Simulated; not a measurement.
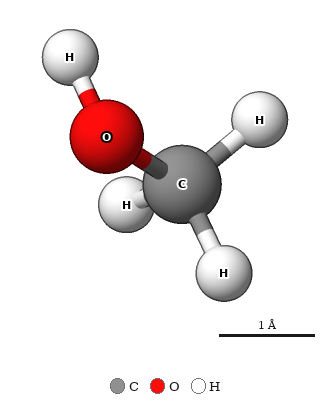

The structure as given in the input (ball-and-stick view, seen at a tilt).

# Single-point calculation of CH$_{4}$O

- system: CH$_{4}$O
- method: RKS B97M-V/def2-TZVPPD

The geometry is one partner of a complex, in the basis of both. The input adds 4 ghost centres (basis functions without nuclei or electrons, not drawn) at the places of a partner molecule, so the energy is that in the basis of the pair. The geometry comes from this level: PBE0-D4/def2-TZVP.

The input
```yaml
crystal:
  periodic: [false, false, false]
  atoms:
    - {symbol: C, position_ang: [-0.194633, -0.213440, -1.693299]}
    - {symbol: O, position_ang: [0.731336, 0.618442, -1.039063]}
    - {symbol: H, position_ang: [-0.078481, -0.050215, -2.765783]}
    - {symbol: H, position_ang: [-1.232835, 0.020701, -1.424250]}
    - {symbol: H, position_ang: [-0.018623, -1.278048, -1.491014]}
    - {symbol: H, position_ang: [0.628361, 0.494381, -0.089622]}
basis:
  gaussian:
    orbitals: "def2-TZVPPD.json"
    ghost_atoms:
      - {symbol: C, position_ang: [-0.320035, 0.579011, 2.097634]}
      - {symbol: C, position_ang: [0.401177, -0.376133, 2.149911]}
      - {symbol: H, position_ang: [-0.959393, 1.430240, 2.052277]}
      - {symbol: H, position_ang: [1.043026, -1.224937, 2.203309]}
hamiltonian: {xc: {name: B97M-V}}
```

Command:
```bash
dft run in.yaml --threads 4 --pin off --events-out ev --progress --plain --max-ram 9574MiB
```

Output
```
Functional definition: B97M-V
  name "B97M-V"
  cite "Mardirossian & Head-Gordon, J. Chem. Phys. 142, 074111 (2015) doi:10.1063/1.4907719"
  cite "Becke, J. Chem. Phys. 107, 8554 (1997) doi:10.1063/1.475007"
  cite "Vydrov & Van Voorhis, J. Chem. Phys. 133, 244103 (2010) doi:10.1063/1.3521275"
  # Of w^i u^j: cxij and so on, Table III.
  parameter cx00 = 1.000
  parameter cx01 = 1.308
  parameter cx02 = 1.901
  parameter cx10 = 0.416
  parameter cx11 = 3.070
  parameter css00 = 1.000
  parameter css02 = -1.855
  parameter css10 = -5.668
  parameter css32 = -20.497
  parameter css42 = -20.364
  parameter cos00 = 1.000
  parameter cos01 = 1.573
  parameter cos03 = -6.298
  parameter cos10 = 2.535
  parameter cos32 = -6.427
  parameter b = 6.0
  parameter c = 0.01
  gx(w, u) = cx00 + cx01*u + cx02*u^2 + (cx10 + cx11*u)*w
  gss(w, u) = css00 + css02*u^2 + css10*w + (css32*w^3 + css42*w^4)*u^2
  gos(w, u) = cos00 + cos01*u + cos03*u^3 + cos10*w + cos32*w^3*u^2
  exchange = spin_sum(e_x_unif_s*gx(b97_w, b97_u_x))
  correlation = spin_sum(e_c_pw_mod_same_spin*gss(b97_w, b97_u_same))
      + integral(e_c_pw_mod_opposite_spin*gos(b97_w_opposite, b97_u_opposite)) + vv10(b, c)
1010 factors; their error is unknown
mean field evaluation 1: about -3144.2828 eV, gradient 5.2e1 eV
mean field evaluation 2: about -3134.7191 eV, gradient 8.6e1 eV
mean field evaluation 4: about -3149.6207 eV, gradient 4.6e0 eV
mean field evaluation 8: about -3149.6674 eV, gradient 3.5e-2 eV
mean field evaluation 16: about -3149.6452 eV, gradient 5.2e-5 eV
mean field -3149.64520341 eV, -115.7473263190 hartree, gradient 5.6e-5 eV, S^2 0.000000; 0 other end points of the search recorded, 0 dependent functions left out
reference -3149.64526006 eV, -115.7473284011 hartree; 9, 9 occupied and 244, 244 virtual orbitals, 1010 factors
Total energy: -3149.64526006 eV, -115.7473284011 hartree
```

Summary

| quantity | value |
| --- | --- |
| outcome | converged |
| total energy | −3149.6453 eV |
| SCF solution under orbital rotations | stable |
| hardware | 4 threads of Arm Neoverse V1, 23 GiB of memory available, shared host |
| wall time | 5.5 s (CPU time 20 s) |
| peak memory | 0.5 GiB |
